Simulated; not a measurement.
# Relaxation around Br on the O site in CaO

Br on the O site in CaO, a crystal with space group Fm3̄m: neutral, in a supercell of 54 atoms whose total spin moment was set to 1 μB. The atoms were relaxed with r²SCAN.

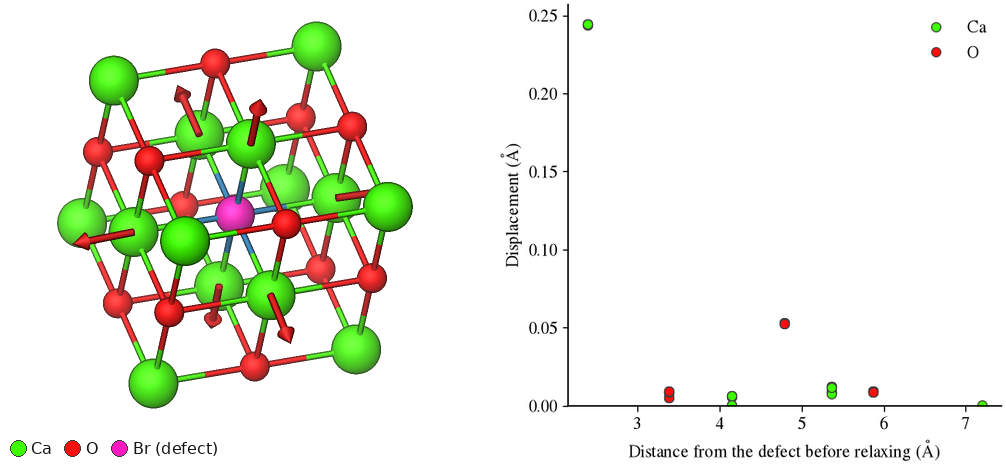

Left: the surroundings of the defect before relaxing, with arrows 6 times as long as the displacements. Right: how far each other atom moves.

The nearest neighbours of the Br atom are six Ca. Their distance from it grows from 2.40 to 2.64 Å on average. The largest displacement of another atom is 0.24 Å; beyond 5.1 Å, half the shortest distance between a defect and its periodic image, no atom moves by more than 0.02 Å.

The run (relaxation of atoms, r2SCAN, spin-polarised, Ca27BrO26, 54 atoms, k-mesh 1×1×1, cutoff 500 eV) took 12 min on 4 threads of Arm Neoverse V1, shared host.
